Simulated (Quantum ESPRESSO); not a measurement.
# Band structure of MoS₂

MoS₂, trigonal, space group R3m (No. 160); a = 3.160 Å and c = 18.450 Å. These bands were taken from a PBE calculation by Quantum ESPRESSO (a plane-wave cutoff of 980 eV). Dots are the computed points. Zero is the top of the valence band.

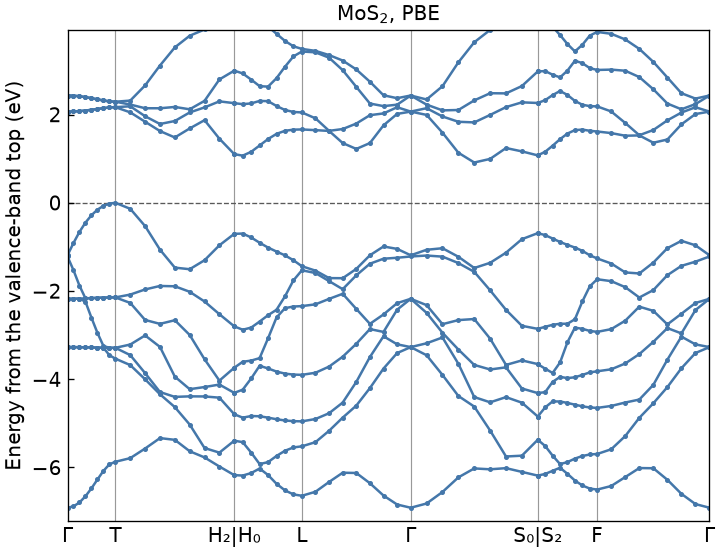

Along this path the valence-band top lies at T and the conduction-band bottom between S₀ and Γ (about 50 % of the way from S₀). The gap between them is 0.91 eV and indirect; the smallest vertical gap is 1.76 eV, at S₀. The top valence bands (7 of them) reach down to −6.9 eV. PBE as a rule gives too small a gap, so the measured one is probably larger. The run leaves out spin–orbit coupling, which splits some of these bands by up to a few tenths of an eV.

Wall times in the study that this comes from, which may hold more runs than are used here (Quantum ESPRESSO's pw.x, PBE, MoS2, 3 atoms, cutoff 72 Ry), all on 4 MPI ranks of Arm Neoverse V1, shared host:

| run | k-mesh | wall time |
| --- | --- | --- |
| SCF | 8×8×8 | 91 s |
| bands at fixed density | – | 25 s |

Each time is that of one step. Some steps read the files of earlier runs, which need not all be listed here.

[This study's Quantum ESPRESSO runs used version 7.5.]
